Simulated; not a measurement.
# Magnetic state of MnPd3 from several starts

Aim: find out whether MnPd3 carries moments, and which collinear order costs least.

Method: PBEsol; plane-wave spin-polarised DFT, collinear, default PAW files, self-consistent single point.

## Step 1: The structure

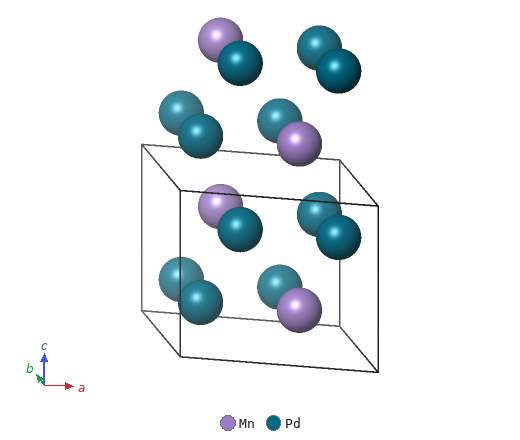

Start, viewed slightly off an axis; manganese light purple, palladium blue. 1×1×2 cells are drawn.

## Step 2: Start 1: ferro ++

The first start has every moment pointing the same way.

Input file input.yaml:

```yaml
crystal:
  lattice:
    - [5.5381418521, 0.0, 0.0]
    - [-2.769070926, 4.7961715337, 0.0]
    - [0.0, 0.0, 4.50409854]
  atoms:
    - { symbol: Mn, position: [0.33333333, 0.66666667, 0.75], spin: 3.5 }
    - { symbol: Mn, position: [0.66666667, 0.33333333, 0.25], spin: 3.5 }
    - { symbol: Pd, position: [0.83252872, 0.16747128, 0.75] }
    - { symbol: Pd, position: [0.33494255, 0.16747128, 0.75] }
    - { symbol: Pd, position: [0.83252872, 0.66505745, 0.75] }
    - { symbol: Pd, position: [0.66505745, 0.83252872, 0.25] }
    - { symbol: Pd, position: [0.16747128, 0.83252872, 0.25] }
    - { symbol: Pd, position: [0.16747128, 0.33494255, 0.25] }
magnetization:
  spin_polarized: true
kpoints:
  mp_grid: { grid: [8, 8, 8] }
hamiltonian:
  xc: pbesol
scf:
  occupations: { method: fermi_dirac, width: 0.1 }
  lower_state_search: "off"
checkpoint:
  write: ground.run
  compress: false
  write_wavefunctions: false
  write_every: 100000
```

On the command line:

```sh
$ dft run input.yaml --threads 4 --pin off --max-ram 8192MiB --backend cpu --events-out ev --progress --plain --runs-dir out
```

Numbers of over 12 decimals in the logs are rounded to 6 here.

Output:

```text
Engine: dft, x86_64-unknown-linux-gnu
Pseudopotentials: kind: paw
Pseudopotential: Mn, paw, valence charge 15, recommended cutoff 420 eV (normal), Mn.paw
Pseudopotential: Pd, paw, valence charge 18, recommended cutoff 420 eV (normal), Pd.paw
Functional definition: PBEsol
  exchange = pbesol_x
  correlation = pbesol_c
Crystal: 8 atoms, lattice volume = 119.637 Å³
Basis set: ecut = 420 eV, 2331 PW (Γ)
Bands: 87, of which v1, the nominal top of the filled ones, is band 69 counted from 1 (68 counted from 0)
Symmetry: 24 space group operations
Space group: P63/mmc (ITA 194), of the structure as read, at distance tolerance 4.9e-5 Å
Magnetic group: BNS 194.263 (UNI 1493), of the structure as read, at distance tolerance 4.9e-5 Å
k-points: 50 of 512
Non-local potential: Mn, projectors of the file, l = 0: 3, l = 1: 2, l = 2: 3, l = 3: 1
Non-local potential: Pd, projectors of the file, l = 0: 2, l = 1: 2, l = 2: 2, l = 3: 1
PAW form: soft (Blöchl's): semilocal exchange-correlation on the pseudo side does not see the compensation charge
PAW frozen core: Mn, regenerated for the run's functional, and the local potential with it (the file was generated under x = pbe(κ = 0.804, μ = 0.219515), c = pbe(β = 0.066725))
PAW frozen core: Pd, regenerated for the run's functional, and the local potential with it (the file was generated under x = pbe(κ = 0.804, μ = 0.219515), c = pbe(β = 0.066725))
PAW one-centre angular grid: Mn, 590 points (default); XC on 64 Gauss nodes
PAW one-centre angular grid: Pd, 590 points (default); XC on 64 Gauss nodes
Initial density: superposition of atomic densities (chi_scale 0.1, normalization cell, long waves kept (reshape's long-wave potential 0.00 eV rms))
Starting moments: Σ|m| = 7 μB on 2 of 8 sites
Initial wavefunctions: pseudopotential atomic-orbital guess
Functional: x = pbesol(κ = 0.804, μ = 0.123457), c = pbesol(β = 0.046)
SCF iter   1: F=—  HF=-49236.932862 eV  |F-HF|=—  |Δ(HF+E_count)|=         —  Δρ=4.22e-1 (↑2.02e-1 ↓4.22e-1)  dr2=6.30e2  dr2_m=2.15e1  M=1.014 μB ∫|m|=1.017 μB  β_m=0.30  ethr=3.10e-3  ⟨swp⟩=5.4  Hψ=29084  notcnv=0  defer=163
preconditioner: auto → Kerker (q_TF=auto, 2.794 Å⁻¹)  [metal: Δε(μ)=0.003 eV  Ē_g=7.814 eV  σ=0.100 eV  W_gap=0.01  n_scr=46 (ndim 8)  ℏωp=29.2 eV  f_vac=0.000  D(μ)=15.30/eV (n_scr^D=228)]
spin=Collinear: Kerker preconditioning applied to the charge; magnetization (m = ρ↑ − ρ↓) channel mixes plain (no charge-response kernel on spin).
SCF iter   2: F=—  HF=-49193.344574 eV  |F-HF|=—  |Δ(HF+E_count)|=    4.36e1  Δρ=2.47e-1 (↑2.47e-1 ↓1.09e-1)  dr2=1.30e2  dr2_m=5.55e0  M=4.672 μB ∫|m|=4.883 μB  β_m=0.30  ethr=3.10e-3  ⟨swp⟩=4.0  Hψ=21426  notcnv=0  defer=336
SCF iter   3: F=—  HF=-49180.282360 eV  |F-HF|=—  |Δ(HF+E_count)|=    1.31e1  Δρ=5.10e-2 (↑3.37e-2 ↓5.10e-2)  dr2=1.01e1  dr2_m=3.40e-1  M=7.712 μB ∫|m|=7.941 μB  β_m=0.30  ethr=3.10e-3  ⟨swp⟩=4.0  Hψ=19545  notcnv=0  defer=470
SCF iter   4: F=—  HF=-49178.506391 eV  |F-HF|=—  |Δ(HF+E_count)|=    1.78e0  Δρ=4.32e-2 (↑4.32e-2 ↓3.10e-2)  dr2=9.64e-1  dr2_m=1.26e0  M=8.534 μB ∫|m|=8.667 μB  β_m=0.30  ethr=3.10e-3  ⟨swp⟩=2.8  Hψ=15923  notcnv=0  defer=465
SCF iter   5: F=—  HF=-49178.563315 eV  |F-HF|=—  |Δ(HF+E_count)|=   5.69e-2  Δρ=3.25e-2 (↑1.31e-2 ↓3.25e-2)  dr2=6.08e-1  dr2_m=4.75e-1  M=8.429 μB ∫|m|=8.585 μB  β_m=0.30  ethr=6.99e-4  ⟨swp⟩=2.2  Hψ=15702  notcnv=0  defer=471
Mixer restart at iter 5: flushing history
spin-set hold released at iteration 5 (the charge has settled, or the pull on large starting moments outlasts its swing): the magnetisation degrees of freedom join the quasi-Newton model from the next iteration; the mixer history was flushed
SCF iter   6: F=—  HF=-49178.569853 eV  |F-HF|=—  |Δ(HF+E_count)|=   6.54e-3  Δρ=2.07e-2 (↑2.07e-2 ↓2.06e-2)  dr2=3.22e-1  dr2_m=4.31e-1  M=8.694 μB ∫|m|=8.873 μB  β_m=0.55  ethr=4.40e-4  ⟨swp⟩=2.0  Hψ=10901  notcnv=0  defer=475
SCF iter   7: F=—  HF=-49178.621963 eV  |F-HF|=—  |Δ(HF+E_count)|=   5.21e-2  Δρ=1.73e-2 (↑8.67e-3 ↓1.73e-2)  dr2=1.69e-1  dr2_m=1.57e-1  M=8.839 μB ∫|m|=9.018 μB  β_m=0.69  ethr=2.33e-4  ⟨swp⟩=1.7  Hψ=9326  notcnv=0  defer=475
SCF iter   8: F=—  HF=-49178.656025 eV  |F-HF|=—  |Δ(HF+E_count)|=   3.41e-2  Δρ=2.24e-3 (↑2.24e-3 ↓2.13e-3)  dr2=1.56e-2  dr2_m=5.22e-4  M=9.128 μB ∫|m|=9.345 μB  β_m=0.66  ethr=1.22e-4  ⟨swp⟩=2.3  Hψ=14525  notcnv=0  defer=470
SCF iter   9: F=—  HF=-49178.652226 eV  |F-HF|=—  |Δ(HF+E_count)|=   3.80e-3  Δρ=6.72e-4 (↑6.72e-4 ↓5.01e-4)  dr2=9.34e-4  dr2_m=1.81e-4  M=9.169 μB ∫|m|=9.387 μB  β_m=0.80  ethr=1.13e-5  ⟨swp⟩=2.0  Hψ=13474  notcnv=0  defer=470
SCF iter  10: F=—  HF=-49178.652390 eV  |F-HF|=—  |Δ(HF+E_count)|=   1.63e-4  Δρ=4.54e-4 (↑4.54e-4 ↓4.42e-4)  dr2=6.82e-4  dr2_m=1.06e-4  M=9.177 μB ∫|m|=9.398 μB  β_m=0.90  ethr=6.77e-7  ⟨swp⟩=2.2  Hψ=11410  notcnv=0  defer=470
SCF iter  11: F=—  HF=-49178.652363 eV  |F-HF|=—  |Δ(HF+E_count)|=   2.68e-5  Δρ=1.93e-4 (↑1.30e-4 ↓1.93e-4)  dr2=1.14e-4  dr2_m=9.30e-6  M=9.190 μB ∫|m|=9.412 μB  β_m=0.86  ethr=4.94e-7  ⟨swp⟩=1.0  Hψ=8242  notcnv=0  defer=470
SCF iter  12: F=—  HF=-49178.652352 eV  |F-HF|=—  |Δ(HF+E_count)|=   1.10e-5  Δρ=3.86e-5 (↑3.86e-5 ↓3.47e-5)  dr2=6.10e-7  dr2_m=1.33e-6  M=9.194 μB ∫|m|=9.416 μB  β_m=0.93  ethr=8.26e-8  ⟨swp⟩=1.6  Hψ=8960  notcnv=0  defer=470
SCF iter  13: F=—  HF=-49178.652355 eV  |F-HF|=—  |Δ(HF+E_count)|=   3.12e-6  Δρ=1.12e-5 (↑1.12e-5 ↓3.79e-6)  dr2=9.31e-8  dr2_m=5.16e-8  M=9.194 μB ∫|m|=9.417 μB  β_m=0.97  ethr=7.25e-11  ⟨swp⟩=3.0  Hψ=22700  notcnv=0
SCF iter  14: F=-49178.652355 eV  HF=-49178.652355 eV  |F-HF|=1.31e-10  |Δ(HF+E_count)|=   1.40e-8  Δρ=1.23e-6 (↑1.23e-6 ↓1.04e-6)  dr2=1.58e-9  dr2_m=9.87e-10  M=9.195 μB ∫|m|=9.417 μB  ethr=6.74e-11  ⟨swp⟩=1.0  Hψ=19909  notcnv=0
SCF 1 converged in 14 iterations: F = -49178.652355 eV  dr2 = 1.58e-9
  greatest PAW one-centre occupation: 1.002 electrons in one spin orbital (limit 2), on the Mn atom at site 1 (counted from 0), in its partial waves of l = 1
SCF converged after 14 iterations
Magnetization: 9.1946 μB (73.5973 up, 64.4027 down)
Absolute magnetization: 9.4182 μB (∫|ρ↑−ρ↓|, with the PAW one-centre terms)
Spin contamination: 0.4791 ħ² per cell (⟨S²⟩ above its minimum at these occupations)
Per-site moments (μB) at R_I (Å): [(3.926432, 1.137410), (3.926432, 1.137410), (0.189082, 1.136727), (0.189082, 1.136727), (0.189082, 1.136727), (0.189082, 1.136727), (0.189082, 1.136727), (0.189082, 1.136727)]
Free energy (F): -49178.652355 eV
Harris-Foulkes:  -49178.652355 eV  (|F-HF|=1.31e-10)
Internal energy: -49178.393572 eV  (E = F + TS)
E sigma→0 (E₀):  -49178.522963 eV
Entropy (-TS):   -0.258783 eV (-32.348 meV/atom)
Fermi energy:    18.058603 eV
--- Per-component energies (eV) ---
  E_band       = -1382.008953
  E_kinetic    = 3681.155443
  E_local      = -14540.884221  (includes V_loc(G=0)·N_el)
  E_nonlocal   = 1813.678581
  E_hartree    = 5900.539235
  E_xc         = -1228.175326
  E_vxc        = -1552.296741  (∫ρ·V_xc dr)
  E_paw        = -24657.665353  (= ΣΔE_a)
  E_vpaw       = -2584.744208  (= ΣTr[D̂ρ^β])
  E_aug_tail   = 0.001285  (compensation charges beyond the density's cutoff)
  E_ewald      = -20149.197661
  E_core_change = 2.154445  (= ΣΔE_core)
  E_smearing   = -0.258783  (= −TS)
  E_closure    = 0.000000  (closes the sum)
  Σ components = -49178.652355   (vs F -49178.652355, Δ=0.00e0)
```

Elapsed: 16 s, on 4 threads of Intel Xeon Platinum 8559C (Emerald Rapids), shared host; peak memory 1 GiB; 57 s of CPU time.

Reading the cycles: dr2 is the Hartree energy of the density residual (eV), the measure of convergence; HF is the Harris–Foulkes estimate of the energy, which meets the free energy F at convergence.

Site moment by atom:

| atom | site moment (μB) |
| --- | --- |
| Mn1 | 3.93 |
| Mn2 | 3.93 |
| Pd3 | 0.19 |
| Pd4 | 0.19 |
| Pd5 | 0.19 |
| Pd6 | 0.19 |
| Pd7 | 0.19 |
| Pd8 | 0.19 |

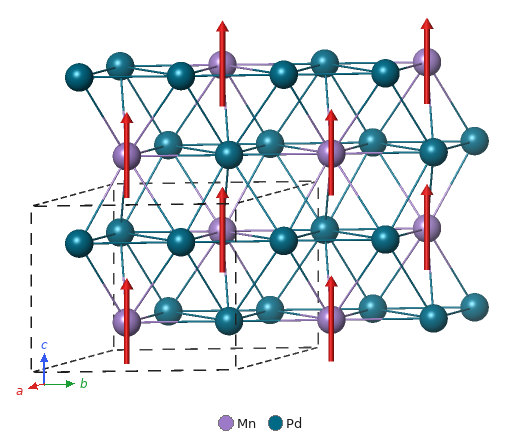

Site moment as arrows, the longest 3.93 μB. Up and down stand for the sign. Arrows give size and sign along the axis of quantisation, drawn up and down the page. 1×2×2 cells are drawn.

The run ends ferromagnetic, with moments up to 3.93 μB.

## Step 3: Order 2, typed as antiferro +−

Opposed moments come next; the k mesh has the same density, so that energies compare.

Changes to input.yaml since step 2:

```diff
@@ -7,3 +7,3 @@
     - { symbol: Mn, position: [0.33333333, 0.66666667, 0.75], spin: 3.5 }
-    - { symbol: Mn, position: [0.66666667, 0.33333333, 0.25], spin: 3.5 }
+    - { symbol: Mn, position: [0.66666667, 0.33333333, 0.25], spin: -3.5 }
     - { symbol: Pd, position: [0.83252872, 0.16747128, 0.75] }
```

Output:

```text
[...]
Crystal: 8 atoms, lattice volume = 119.637 Å³
Basis set: ecut = 420 eV, 2331 PW (Γ)
Bands: 87, of which v1, the nominal top of the filled ones, is band 69 counted from 1 (68 counted from 0)
Symmetry: 12 space group operations
[...]
k-points: 50 of 512 (time reversal used)
[...]
Starting moments: Σ|m| = 7 μB on 2 of 8 sites
Starting magnetic order: antiferromagnet; an inversion exchanges its spin sublattices: spin-degenerate at every k-point
[...]
SCF iter   1: F=—  HF=-49236.941854 eV  |F-HF|=—  |Δ(HF+E_count)|=         —  Δρ=3.31e-1 (↑3.31e-1 ↓3.31e-1)  dr2=6.29e2  dr2_m=2.14e1  M=0.000 μB ∫|m|=0.847 μB  β_m=0.30  ethr=3.10e-3  ⟨swp⟩=5.3  Hψ=29120  notcnv=0  defer=214
[...]
SCF iter  16: F=-49178.636821 eV  HF=-49178.636821 eV  |F-HF|=1.06e-8  |Δ(HF+E_count)|=   1.34e-8  Δρ=1.56e-6 (↑1.48e-6 ↓1.56e-6)  dr2=1.34e-8  dr2_m=1.69e-10  M=-0.000 μB ∫|m|=8.495 μB  ethr=7.25e-11  ⟨swp⟩=2.0  Hψ=15420  notcnv=0
SCF 1 converged in 16 iterations: F = -49178.636821 eV  dr2 = 1.34e-8
[...]
SCF converged after 16 iterations
Magnetization: -0.0000 μB (69.0000 up, 69.0000 down)
Absolute magnetization: 8.5093 μB (∫|ρ↑−ρ↓|, with the PAW one-centre terms)
[...]
Per-site moments (μB) at R_I (Å): [(3.887976, 1.137410), (-3.887976, 1.137410), (-0.021244, 1.136727), (-0.021244, 1.136727), (-0.021244, 1.136727), (0.021244, 1.136727), (0.021244, 1.136727), (0.021244, 1.136727)]
Free energy (F): -49178.636821 eV
[...]
Internal energy: -49178.385783 eV  (E = F + TS)
E sigma→0 (E₀):  -49178.511302 eV
Entropy (-TS):   -0.251038 eV (-31.380 meV/atom)
Fermi energy:    18.136104 eV
[...]
```

It took 26 s on 4 threads; peak memory 1.1 GiB; 98 s of CPU time.

Site moment by atom:

| atom | site moment (μB) |
| --- | --- |
| Mn1 | 3.89 |
| Mn2 | -3.89 |
| Pd3 | -0.02 |
| Pd4 | -0.02 |
| Pd5 | -0.02 |
| Pd6 | 0.02 |
| Pd7 | 0.02 |
| Pd8 | 0.02 |

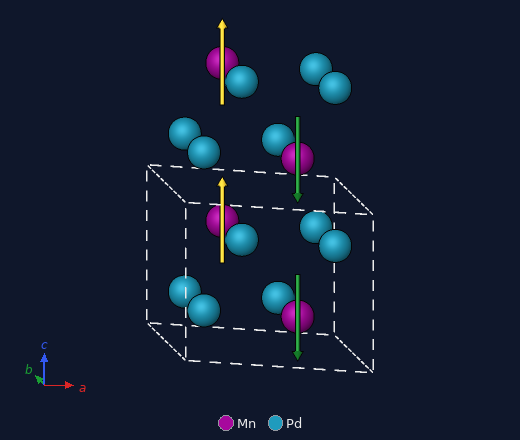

Site moment as arrows, the longest 3.89 μB. Up and down stand for the sign. Arrows give size and sign along the axis of quantisation, drawn up and down the page. The two directions have two colours. 1×1×2 cells are drawn.

The run ends antiferromagnetic, with moments up to 3.89 μB, 1.94 meV an atom above the first run in free energy.

## Step 4: Start 3: antiferro q=(0,1/2,0) +−−+

Wavevectors q are in fractions of the reciprocal vectors of the first cell as typed.

This order needs a doubled cell of 16 atoms.

Input file input.yaml:

```yaml
crystal:
  lattice:
    - [5.5381418521, 0.0, 0.0]
    - [-5.538141852, 9.5923430674, 0.0]
    - [0.0, 0.0, 4.50409854]
  atoms:
    - { symbol: Mn, position: [0.33333333, 0.333333335, 0.75], spin: 3.5 }
    - { symbol: Mn, position: [0.33333333, 0.833333335, 0.75], spin: -3.5 }
    - { symbol: Mn, position: [0.66666667, 0.166666665, 0.25], spin: -3.5 }
    - { symbol: Mn, position: [0.66666667, 0.666666665, 0.25], spin: 3.5 }
    - { symbol: Pd, position: [0.83252872, 0.08373564, 0.75] }
    - { symbol: Pd, position: [0.83252872, 0.58373564, 0.75] }
    - { symbol: Pd, position: [0.33494255, 0.08373564, 0.75] }
    - { symbol: Pd, position: [0.33494255, 0.58373564, 0.75] }
    - { symbol: Pd, position: [0.83252872, 0.332528725, 0.75] }
    - { symbol: Pd, position: [0.83252872, 0.832528725, 0.75] }
    - { symbol: Pd, position: [0.66505745, 0.41626436, 0.25] }
    - { symbol: Pd, position: [0.66505745, 0.91626436, 0.25] }
    - { symbol: Pd, position: [0.16747128, 0.41626436, 0.25] }
    - { symbol: Pd, position: [0.16747128, 0.91626436, 0.25] }
    - { symbol: Pd, position: [0.16747128, 0.167471275, 0.25] }
    - { symbol: Pd, position: [0.16747128, 0.667471275, 0.25] }
magnetization:
  spin_polarized: true
kpoints:
  mp_grid: { grid: [8, 4, 8] }
hamiltonian:
  xc: pbesol
scf:
  occupations: { method: fermi_dirac, width: 0.1 }
  lower_state_search: "off"
checkpoint:
  write: ground.run
  compress: false
  write_wavefunctions: false
  write_every: 100000
```

Output:

```text
[...]
Crystal: 16 atoms, lattice volume = 239.275 Å³
Basis set: ecut = 420 eV, 4669 PW (Γ)
Bands: 174, of which v1, the nominal top of the filled ones, is band 138 counted from 1 (137 counted from 0)
Symmetry: 8 space group operations
[...]
k-points: 65 of 256
[...]
Starting moments: Σ|m| = 14 μB on 4 of 16 sites
[...]
Free energy (F): -98357.364916 eV
[...]
Internal energy: -98356.872656 eV  (E = F + TS)
E sigma→0 (E₀):  -98357.118786 eV
Entropy (-TS):   -0.492260 eV (-30.766 meV/atom)
Fermi energy:    18.107951 eV
[...]
[key lines of the parts left out:]
SCF converged after 16 iterations
Magnetization: -0.0000 μB (138.0000 up, 138.0000 down)
```

It took 96 s on 4 threads; peak memory 3.5 GiB; 5.7 min of CPU time.

Site moment by atom:

| atom | site moment (μB) |
| --- | --- |
| Mn1 | 3.88 |
| Mn2 | -3.88 |
| Mn3 | -3.88 |
| Mn4 | 3.88 |
| Pd5 | -0.06 |
| Pd6 | 0.06 |
| Pd7 | -0.06 |
| Pd8 | 0.06 |
| Pd9 | 0.01 |
| Pd10 | -0.01 |
| Pd11 | 0.06 |
| Pd12 | -0.06 |
| Pd13 | 0.06 |
| Pd14 | -0.06 |
| Pd15 | -0.01 |
| Pd16 | 0.01 |

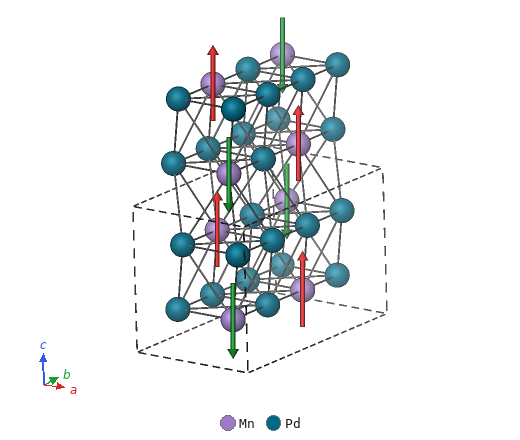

Site moment as arrows, the longest 3.88 μB. Up and down stand for the sign. Arrows give size and sign along the axis of quantisation, drawn up and down the page. The two directions have two colours. 1×1×2 cells are drawn.

The run ends antiferromagnetic, with moments up to 3.88 μB, 3.76 meV an atom below the first run in free energy.

## Step 5: Start 4: antiferro q=(0,0,1/2) +−+−

A self-consistent run from these starting moments shows which magnetic state they lead to.

This order needs a doubled cell of 16 atoms.

This run holds the same structure in another cell (b 11.076 → 5.538 Å, c 4.504 → 9.008 Å).

Input file input.yaml:

```yaml
crystal:
  lattice:
    - [5.5381418521, 0.0, 0.0]
    - [-2.769070926, 4.7961715337, 0.0]
    - [0.0, 0.0, 9.00819708]
  atoms:
    - { symbol: Mn, position: [0.33333333, 0.66666667, 0.375], spin: 3.5 }
    - { symbol: Mn, position: [0.33333333, 0.66666667, 0.875], spin: -3.5 }
    - { symbol: Mn, position: [0.66666667, 0.33333333, 0.125], spin: 3.5 }
    - { symbol: Mn, position: [0.66666667, 0.33333333, 0.625], spin: -3.5 }
    - { symbol: Pd, position: [0.83252872, 0.16747128, 0.375] }
    - { symbol: Pd, position: [0.83252872, 0.16747128, 0.875] }
    - { symbol: Pd, position: [0.33494255, 0.16747128, 0.375] }
    - { symbol: Pd, position: [0.33494255, 0.16747128, 0.875] }
    - { symbol: Pd, position: [0.83252872, 0.66505745, 0.375] }
    - { symbol: Pd, position: [0.83252872, 0.66505745, 0.875] }
    - { symbol: Pd, position: [0.66505745, 0.83252872, 0.125] }
    - { symbol: Pd, position: [0.66505745, 0.83252872, 0.625] }
    - { symbol: Pd, position: [0.16747128, 0.83252872, 0.125] }
    - { symbol: Pd, position: [0.16747128, 0.83252872, 0.625] }
    - { symbol: Pd, position: [0.16747128, 0.33494255, 0.125] }
    - { symbol: Pd, position: [0.16747128, 0.33494255, 0.625] }
magnetization:
  spin_polarized: true
kpoints:
  mp_grid: { grid: [8, 8, 4] }
hamiltonian:
  xc: pbesol
scf:
  occupations: { method: fermi_dirac, width: 0.1 }
  lower_state_search: "off"
checkpoint:
  write: ground.run
  compress: false
  write_wavefunctions: false
  write_every: 100000
```

Output:

```text
[...]
Crystal: 16 atoms, lattice volume = 239.275 Å³
Basis set: ecut = 420 eV, 4687 PW (Γ)
Bands: 174, of which v1, the nominal top of the filled ones, is band 138 counted from 1 (137 counted from 0)
Symmetry: 12 space group operations
[...]
k-points: 35 of 256
[...]
Starting moments: Σ|m| = 14 μB on 4 of 16 sites
[...]
Free energy (F): -98357.306326 eV
[...]
Internal energy: -98356.801456 eV  (E = F + TS)
E sigma→0 (E₀):  -98357.053891 eV
Entropy (-TS):   -0.504871 eV (-31.554 meV/atom)
Fermi energy:    18.128478 eV
[...]
[key lines of the parts left out:]
SCF converged after 15 iterations
Magnetization: 0.0000 μB (138.0000 up, 138.0000 down)
```

Wall time 26 s (4 threads); peak memory 2.2 GiB; 99 s of CPU time.

The run ends antiferromagnetic, with moments up to 3.90 μB, 0.101 meV an atom below the first run in free energy.

(Continued in part 2 of 2.)

[Logs and program files are shortened in this print: banners, set-up blocks, solver, clock and traceback lines can be left out without a mark of their own.]

[Logs are printed without paths, hosts, clocks, repeated set-up lines and the standing remarks that a program may print on its own settings, such as how far it seeks lower states.]

[Hosts, paths, dates, database ids (printed as entryN), source tags and the programs' standing remarks are cut or masked in the printed files.]

[Where a cell is said to come from a database of computed structures, the database is the Materials Project.]
